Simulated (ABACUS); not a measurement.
**Band-structure run, with input and output: Pa**

- system: Pa (1 atom in the cell)
- method: Kohn-Sham DFT of a periodic cell, PBEsol, DFT+U, PseudoDojo NC SR 0.4.1 PBEsol standard, unnamed-code NC actinides, no spin polarisation (ABACUS 3.10.1)

The structure derives from an entry of the Crystallography Open Database. It belongs to a series of runs on one base structure; here: bands on the converged density.

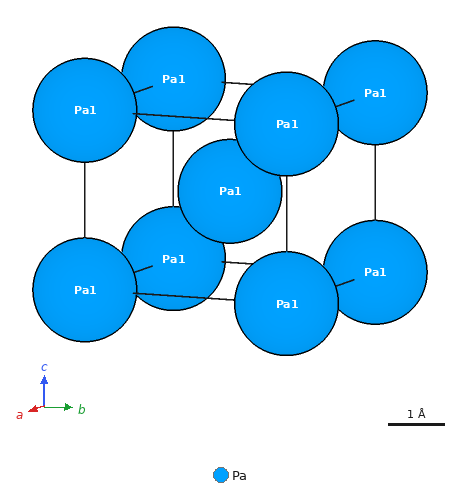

*The structure as given in the input (spheres-only view of the cell 2 times as large as that of the calculation, set on its symmetry axes, seen slightly off an axis; atoms are numbered from 1 in the order of the input).*

Key numbers:

| quantity | value |
| --- | --- |
| outcome | converged |
| space group (tolerance 0.01 Å) | I4/mmm (139) |
| electrons treated | 31 |
| Fermi energy of the self-consistent step | 24.472 eV |
| hardware | 4 threads of AMD EPYC (Zen 3), 64 GiB of memory available, shared host |
| wall time | 10 s (CPU time 37 s) |
| peak memory | 0.52 GiB |

Notes:

Points of doubt noted for this run: home made orbitals. Spin–orbit coupling is left out, which matters for Pa.

The input:
```
INPUT_PARAMETERS
suffix              Pa
calculation         nscf
basis_type          lcao
pseudo_dir          ./
orbital_dir         ./
symmetry            -1
dft_functional      pbesol
ecutwfc             133.0
pseudo_rcut         10
nspin               1
nbands              26
ks_solver           scalapack_gvx
smearing_method     fd
smearing_sigma      0.00734986
scf_thr             1e-07
scf_nmax            100
mixing_type         broyden
mixing_beta         0.7
dft_plus_u          1
orbital_corr        3
hubbard_u           5
init_chg            file
out_band            1
```

File STRU:
```
ATOMIC_SPECIES
Pa 231.0359 Pa.upf

NUMERICAL_ORBITAL
Pa_confined-atom_8au_5s4p4d3f.orb

LATTICE_CONSTANT
1.8897261246

LATTICE_VECTORS
-1.9883253300 1.9883253300 1.6403050748
1.9883253300 -1.9883253300 1.6403050748
1.9883253300 1.9883253300 -1.6403050748

ATOMIC_POSITIONS
Direct

Pa
0.0
1
0.0000000000 0.0000000000 0.0000000000 1 1 1
```

File KPT:
```
K_POINTS
11
Line
0.00000000 0.00000000 0.00000000 10 // G
0.00000000 0.00000000 0.50000000 10 // X
-0.50000000 0.50000000 0.50000000 10 // M
0.00000000 0.00000000 0.00000000 10 // G
0.42014311 0.42014311 -0.42014311 10 // Z
0.25000000 0.25000000 0.25000000 10 // P
0.00000000 0.50000000 0.00000000 10 // N
-0.42014311 0.57985689 0.42014311 10 // Z1
-0.50000000 0.50000000 0.50000000 1 // M
0.00000000 0.00000000 0.50000000 10 // X
0.25000000 0.25000000 0.25000000 1 // P
```

Launched with:
```bash
OMP_NUM_THREADS=1 mpirun -np 4 abacus > log
```

The program's output:
```
ABACUS v3.10.1

               Atomic-orbital Based Ab-initio Computation at UStc

 ------------------------------------------------------------------------------------

 READING GENERAL INFORMATION
                           global_out_dir = OUT.Pa/
                           global_in_card = INPUT
                               pseudo_dir = ./
                              orbital_dir = ./
                                    DSIZE = 4
                                    GSIZE = 1

 READING UNITCELL INFORMATION
                                    ntype = 1
                  lattice constant (Bohr) = 1.88973
              lattice constant (Angstrom) = 1

 READING ATOM TYPE 1
                               atom label = Pa
                      L=0, number of zeta = 5
                      L=1, number of zeta = 4
                      L=2, number of zeta = 4
                      L=3, number of zeta = 3
             number of atom for this type = 1

                        TOTAL ATOM NUMBER = 1
DIRECT COORDINATES
    atom                   x                   y                   z     mag                  vx                  vy                  vz
taud_Pa1            0.0000000000        0.0000000000        0.0000000000  0.0000        0.0000000000        0.0000000000        0.0000000000

                          Volume (Bohr^3) = 175.048
                             Volume (A^3) = 25.9393

 Lattice vectors: (Cartesian coordinate: in unit of a_0)
             -1.98833            +1.98833            +1.64031
             +1.98833            -1.98833            +1.64031
             +1.98833            +1.98833            -1.64031
 Reciprocal vectors: (Cartesian coordinate: in unit of 2 pi/a_0)
                   +0           +0.251468           +0.304821
            +0.251468                  +0           +0.304821
            +0.251468           +0.251468                  +0
 The esolver type has been set to : ksdft_lcao

                PAO radial cut off (Bohr) = 10

 Read in pseudopotential file is Pa.upf
                     pseudopotential type = NC
          exchange-correlation functional = PBESOL
                 nonlocal core correction = 1
                        valence electrons = 31
                                     lmax = 3
                           number of zeta = 8
                     number of projectors = 12
                           L of projector = 0
                           L of projector = 0
                           L of projector = 0
                           L of projector = 1
                           L of projector = 1
                           L of projector = 1
                           L of projector = 2
                           L of projector = 2
                           L of projector = 3
                           L of projector = 3
                           L of projector = 3
                           L of projector = 3
     initial pseudo atomic orbital number = 26

 SETUP THE ELECTRONS NUMBER
            electron number of element Pa = 31
      total electron number of element Pa = 31
            AUTOSET number of electrons:  = 31
                           occupied bands = 16
                                   NLOCAL = 58
                                   NBANDS = 26
                                   NBANDS = 26
                                   NLOCAL = 58

%%%%%%%%%%%%%%%%%%%%%%%%%%%%%%%%%%%%%%%%%%%%%%%%%%%%%%%%%%%%%%%%%%%%%%%%%%%%%%%%%%%%%%%%%%%%%%%%%%%%%%%%%%
 Warning: the number of valence electrons in pseudopotential > 5 for Pa: [Rn] 5f2 6d1 7s2
 Pseudopotentials with additional electrons can yield (more) accurate outcomes, but may be less efficient.
 If you're confident that your chosen pseudopotential is appropriate, you can safely ignore this warning.
%%%%%%%%%%%%%%%%%%%%%%%%%%%%%%%%%%%%%%%%%%%%%%%%%%%%%%%%%%%%%%%%%%%%%%%%%%%%%%%%%%%%%%%%%%%%%%%%%%%%%%%%%%

 SETUP THE PLANE WAVE BASIS
 energy cutoff for charge/potential (unit:Ry) = 532
            fft grid for charge/potential = [ 45, 45, 45 ]
                        fft grid division = [ 3, 3, 3 ]
        big fft grid for charge/potential = [ 15, 15, 15 ]
                                     nbxx = 900
                                     nrxx = 24300

 SETUP PLANE WAVES FOR CHARGE/POTENTIAL
                    number of plane waves = 36319
                         number of sticks = 1393

 PARALLEL PW FOR CHARGE/POTENTIAL
     PROC   COLUMNS(POT)             PW
        1            348           9079
        2            348           9080
        3            348           9079
        4            349           9081
 --------------- sum -------------------
        4           1393          36319
                            number of |g| = 1850
                                  max |g| = 48.1226
                                  min |g| = 0

----------- Double Check Mixing Parameters Begin ------------
mixing_type: broyden
mixing_beta: 0.7
mixing_gg0: 1
mixing_gg0_min: 0.1
mixing_ndim: 8
----------- Double Check Mixing Parameters End ------------

 SETUP K-POINTS
                                    nspin = 1
                                   nkstot = 92
K-POINTS DIRECT COORDINATES
 KPOINTS    DIRECT_X    DIRECT_Y    DIRECT_Z  WEIGHT
       1  0.00000000  0.00000000  0.00000000  1.0000
       2  0.00000000  0.00000000  0.05000000  1.0000
       3  0.00000000  0.00000000  0.10000000  1.0000
       4  0.00000000  0.00000000  0.15000000  1.0000
       5  0.00000000  0.00000000  0.20000000  1.0000
       6  0.00000000  0.00000000  0.25000000  1.0000
       7  0.00000000  0.00000000  0.30000000  1.0000
       8  0.00000000  0.00000000  0.35000000  1.0000
       9  0.00000000  0.00000000  0.40000000  1.0000
      10  0.00000000  0.00000000  0.45000000  1.0000
      11  0.00000000  0.00000000  0.50000000  1.0000
      12 -0.05000000  0.05000000  0.50000000  1.0000
      13 -0.10000000  0.10000000  0.50000000  1.0000
      14 -0.15000000  0.15000000  0.50000000  1.0000
      15 -0.20000000  0.20000000  0.50000000  1.0000
      16 -0.25000000  0.25000000  0.50000000  1.0000
      17 -0.30000000  0.30000000  0.50000000  1.0000
      18 -0.35000000  0.35000000  0.50000000  1.0000
      19 -0.40000000  0.40000000  0.50000000  1.0000
      20 -0.45000000  0.45000000  0.50000000  1.0000
      21 -0.50000000  0.50000000  0.50000000  1.0000
      22 -0.45000000  0.45000000  0.45000000  1.0000
      23 -0.40000000  0.40000000  0.40000000  1.0000
      24 -0.35000000  0.35000000  0.35000000  1.0000
      25 -0.30000000  0.30000000  0.30000000  1.0000
      26 -0.25000000  0.25000000  0.25000000  1.0000
      27 -0.20000000  0.20000000  0.20000000  1.0000
      28 -0.15000000  0.15000000  0.15000000  1.0000
      29 -0.10000000  0.10000000  0.10000000  1.0000
      30 -0.05000000  0.05000000  0.05000000  1.0000
[... 62 further k points ...]

           k-point number in this process = 92
       minimum distributed K point number = 92

[... K-POINTS CARTESIAN COORDINATES: 92 rows ...]

[... K-POINTS DIRECT COORDINATES: 92 rows ...]

 SETUP PLANE WAVES FOR WAVE FUNCTIONS
     energy cutoff for wavefunc (unit:Ry) = 133
              fft grid for wave functions = [ 45, 45, 45 ]
                    number of plane waves = 5593
                         number of sticks = 405

 PARALLEL PW FOR WAVE FUNCTIONS
     PROC   COLUMNS(POT)             PW
        1            101           1398
        2            101           1398
        3            102           1399
        4            101           1398
 --------------- sum -------------------
        4            405           5593

 SET NONLOCAL PSEUDOPOTENTIAL PROJECTORS
 max number of nonlocal projetors among all species is 12

 -------------------------------------------
 NONSELF-CONSISTENT
 -------------------------------------------

 SETUP SEARCHING RADIUS FOR PROGRAM TO SEARCH ADJACENT ATOMS
                  longest orb rcut (Bohr) = 8
   longest nonlocal projector rcut (Bohr) = 2.78
                     search radius (Bohr) = 21.6
              searching radius is (Bohr)) = 21.6
         searching radius unit is (Bohr)) = 1.89
                         PeriodicBoundary = 1
                        Radius(unit:lat0) = 11.4
                                   glayer = [ 6, 6, 6 ]
                             glayer_minus = [ 5, 5, 5 ]

Find the coordinate range of the input atom(unit:lat0).
                                  min_tau = [ -29.8, -29.8, -24.6 ]
                                  max_tau = [ 29.8, 29.8, 24.6 ]
                                BoxNumber = [ 11, 11, 11 ]

 SETUP EXTENDED REAL SPACE GRID FOR GRID INTEGRATION
                          real space grid = [ 45, 45, 45 ]
                 big cell numbers in grid = [ 15, 15, 15 ]
             meshcell numbers in big cell = [ 3, 3, 3 ]
                        extended fft grid = [ 26, 26, 23 ]
                dimension of extened grid = [ 68, 68, 62 ]
                            UnitCellTotal = 125
              Atom number in sub-FFT-grid = 1
    Local orbitals number in sub-FFT-grid = 58
                                ParaV.nnr = 167359
                                 init_chg = file
 try to read charge from file
 Read in the charge density: OUT.Pa//Pa-CHARGE-DENSITY.restart

 LCAO ALGORITHM --------------- ION=   1  ELEC=   1--------------------------------
//=========================L(S)DA+U===========================//
atom_type=0  L=3  chi=0    U=5eV
Local occupation matrices
atoms  0
L  3
zeta  0
eigenvalues  0
  0.02394935  0.09804183  0.09804183  0.03664844  0.03087759  0.03727722  0.03727722  0.36211348
//=======================================================//
[... levels at 92 k points of this process ...]

 Density error is 0.000000000000
----------------------------------------------------------
     Energy           Rydberg                 eV
----------------------------------------------------------
 E_KohnSham     -939.9825621830      -12789.1188663280
 E_KS(sigma->0) -939.9808640530      -12789.0957620838
 E_Harris       -939.9825621830      -12789.1188663280
 E_band         -157.7369144867      -2146.1208219580
 E_one_elec     -579.8284732214      -7888.9710984513
 E_Hartree      249.9512688171       3400.7614782423
 E_xc           -114.6404922519      -1559.7639161504
 E_Ewald        -495.4706101754      -6741.2234899217
 E_entropy(-TS) -0.0033962600        -0.0462084884
 E_descf        0.0000000000         0.0000000000
 E_exx          0.0000000000         0.0000000000
 E_Fermi        1.8177462010         24.7317058518
----------------------------------------------------------

 charge density convergence is achieved
 final etot is -12789.11886632800 eV
 EFERMI = 24.73170585180 eV

 STATE ENERGY(eV) AND OCCUPATIONS    NSPIN == 1
 1/92 kpoint (Cartesian) = 0.00000 0.00000 0.00000 (1133 pws)
       1    -269.838156       0.021739
       2    -172.028244       0.021739
       3    -172.028244       0.021739
       4    -171.953713       0.021739
       5     -68.114874       0.021739
       6     -68.067853       0.021739
       7     -68.041032       0.021739
       8     -68.041032       0.021739
       9     -68.015187       0.021739
      10     -19.032989       0.021739
      11       6.504040       0.021739
      12       6.504040       0.021739
      13       6.909608       0.021739
      14      19.196191       0.021739
      15      23.704576       0.021738
      16      24.468846       0.020276
      17      24.468846       0.020276
      18      25.615413       0.000003
      19      26.568241       0.000000
      20      26.835628       0.000000
      21      26.835628       0.000000
      22      26.839660       0.000000
      23      26.839660       0.000000
      24      27.775832       0.000000
      25      27.802406       0.000000
      26      30.912903       0.000000

 2/92 kpoint (Cartesian) = 0.01257 0.01257 0.00000 (1131 pws)
       1    -269.838175       0.021739
       2    -172.028241       0.021739
       3    -172.028234       0.021739
       4    -171.953715       0.021739
       5     -68.114891       0.021739
       6     -68.067796       0.021739
       7     -68.041023       0.021739
       8     -68.040936       0.021739
       9     -68.015218       0.021739
      10     -19.025349       0.021739
      11       6.401568       0.021739
      12       6.509120       0.021739
      13       6.890223       0.021739
      14      19.330057       0.021739
      15      23.684560       0.021739
      16      24.462939       0.020354
      17      24.500380       0.019782
      18      25.600208       0.000004
      19      26.576503       0.000000
      20      26.751914       0.000000
      21      26.831941       0.000000
      22      26.837121       0.000000
      23      26.855628       0.000000
      24      27.784434       0.000000
      25      27.982325       0.000000
      26      30.893994       0.000000

 3/92 kpoint (Cartesian) = 0.02515 0.02515 0.00000 (1135 pws)
       1    -269.838228       0.021739
       2    -172.028232       0.021739
       3    -172.028208       0.021739
       4    -171.953717       0.021739
       5     -68.114942       0.021739
       6     -68.067624       0.021739
       7     -68.040994       0.021739
       8     -68.040674       0.021739
       9     -68.015302       0.021739
      10     -19.003104       0.021739
      11       6.115205       0.021739
      12       6.523807       0.021739
      13       6.834968       0.021739
      14      19.692569       0.021739
      15      23.644282       0.021739
      16      24.446615       0.020551
      17      24.602789       0.017044
      18      25.555810       0.000006
      19      26.594302       0.000000
      20      26.601176       0.000000
      21      26.823832       0.000000
      22      26.831409       0.000000
      23      26.908150       0.000000
      24      27.784551       0.000000
      25      28.441544       0.000000
      26      30.831719       0.000000

 4/92 kpoint (Cartesian) = 0.03772 0.03772 0.00000 (1136 pws)
       1    -269.838304       0.021739
       2    -172.028221       0.021739
       3    -172.028175       0.021739
       4    -171.953715       0.021739
       5     -68.115028       0.021739
       6     -68.067332       0.021739
       7     -68.040941       0.021739
       8     -68.040292       0.021739
       9     -68.015410       0.021739
      10     -18.968221       0.021739
      11       5.697502       0.021739
      12       6.546695       0.021739
      13       6.751201       0.021739
      14      20.172449       0.021739
      15      23.644941       0.021739
      16      24.423703       0.020784
      17      24.791438       0.007716
      18      25.486334       0.000011
      19      26.456369       0.000000
      20      26.646858       0.000000
      21      26.819012       0.000000
      22      26.826218       0.000000
      23      26.974412       0.000000
      24      27.783902       0.000000
      25      29.075487       0.000000
      26      30.712278       0.000000

 5/92 kpoint (Cartesian) = 0.05029 0.05029 0.00000 (1132 pws)
       1    -269.838391       0.021739
       2    -172.028208       0.021739
       3    -172.028143       0.021739
       4    -171.953709       0.021739
       5     -68.115148       0.021739
       6     -68.066942       0.021739
       7     -68.040869       0.021739
       8     -68.039836       0.021739
       9     -68.015509       0.021739
      10     -18.923795       0.021739
      11       5.211827       0.021739
      12       6.575955       0.021739
      13       6.648684       0.021739
      14      20.609804       0.021739
      15      23.769297       0.021738
      16      24.399407       0.020983
      17      25.081148       0.000641
      18      25.399108       0.000027
      19      26.354292       0.000000
      20      26.730355       0.000000
      21      26.823873       0.000000
      22      26.827003       0.000000
      23      27.033874       0.000000
      24      27.782970       0.000000
      25      29.849403       0.000000
      26      30.521545       0.000000

 6/92 kpoint (Cartesian) = 0.06287 0.06287 0.00000 (1125 pws)
       1    -269.838477       0.021739
       2    -172.028193       0.021739
       3    -172.028109       0.021739
       4    -171.953698       0.021739
       5     -68.115295       0.021739
       6     -68.066552       0.021739
       7     -68.040787       0.021739
       8     -68.039364       0.021739
       9     -68.015589       0.021739
      10     -18.873891       0.021739
      11       4.716326       0.021739
      12       6.538347       0.021739
      13       6.609184       0.021739
      14      20.874164       0.021739
      15      24.044393       0.021717
      16      24.378887       0.021119
      17      25.303676       0.000071
      18      25.465029       0.000014
      19      26.283956       0.000000
      20      26.824542       0.000000
      21      26.854406       0.000000
      22      26.892684       0.000000
      23      27.080626       0.000000
      24      27.781956       0.000000
      25      30.258003       0.000000
      26      30.738770       0.000000

[... levels at 86 further k points ...]

 --------------------------------------------
 !FINAL_ETOT_IS -12789.1188663279972388 eV
 --------------------------------------------

 Output bands in file: OUT.Pa/BANDS_1.dat
```

Standard output:
```
ABACUS v3.10.1

               Atomic-orbital Based Ab-initio Computation at UStc

%%%%%%%%%%%%%%%%%%%%%%%%%%%%%%%%%%%%%%%%%%%%%%%%%%%%%%%%%%%%%%%%%%%%%%%%%%%%%%%%%%%%%%%%%%%%%%%%%%%%%%%%%
 Warning: the number of valence electrons in pseudopotential > 5 for Pa: [Rn] 5f2 6d1 7s2
 Pseudopotentials with additional electrons can yield (more) accurate outcomes, but may be less efficient.
 If you're confident that your chosen pseudopotential is appropriate, you can safely ignore this warning.
%%%%%%%%%%%%%%%%%%%%%%%%%%%%%%%%%%%%%%%%%%%%%%%%%%%%%%%%%%%%%%%%%%%%%%%%%%%%%%%%%%%%%%%%%%%%%%%%%%%%%%%%%

 UNIFORM GRID DIM        : 45 * 45 * 45
 UNIFORM GRID DIM(BIG)   : 15 * 15 * 15
 ---------------------------------------------------------
 ---------------------------------------------------------
 SPIN    KPOINTS         PROCESSORS  THREADS     NBASE
 1       92              4           4           58
 ---------------------------------------------------------
 Use Systematically Improvable Atomic bases
 ---------------------------------------------------------
 ELEMENT ORBITALS        NBASE       NATOM       XC
 Pa      5s4p4d3f-8au    58          1
 ---------------------------------------------------------
 Initial plane wave basis and FFT box
 ---------------------------------------------------------
 -------------------------------------------
 NONSELF-CONSISTENT :
 -------------------------------------------
 START CHARGE      : file
 ITER       ETOT/eV          EDIFF/eV         DRHO     TIME/s
 GV1     -1.27891189e+04   0.00000000e+00   0.0000e+00   7.17
```
